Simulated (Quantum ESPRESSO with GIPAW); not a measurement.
# C₂H₈BN: ¹⁵N shift tensor and powder pattern

C₂H₈BN in the triclinic space group P1̄. Shieldings were computed by the GIPAW method with PBEsol in Quantum ESPRESSO, after the atoms had been relaxed in the given cell. The plot shows what the N site would give in a powder that doesn't spin, from the shielding tensor alone; couplings to other nuclei are left out, and 0.85 ppm of broadening is added. No reference line is used, so all values count from the isotropic shift.

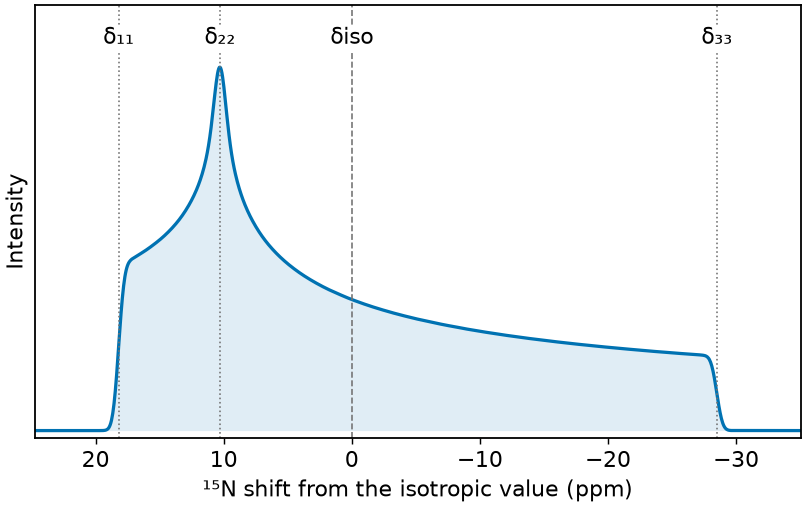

**At which shifts do the tensor's principal values lie?** 18.2, 10.3 and −28.5 ppm: the two ends and the peak between them.

**Where would the line stand under fast magic-angle spinning?** At zero, their mean.

**How large is the span?** 46.7 ppm.

Each N atom has two C and two B at 1.47 to 1.60 Å.

Wall times in the study that this comes from, which may hold more runs than are used here (PBEsol, BH8C2N, 24 atoms, k-mesh 3×3×3, cutoff 55 Ry), all on 8 MPI ranks of Arm Neoverse N1, shared host:

| program | run | wall time |
| --- | --- | --- |
| Quantum ESPRESSO's pw.x | SCF | 42 s |
| Quantum ESPRESSO's gipaw.x | NMR shieldings | 6.7 min |

Each time is that of one step. Some steps read the files of earlier runs, which need not all be listed here.

[This study's Quantum ESPRESSO runs used a patched development version (8.0dev).]
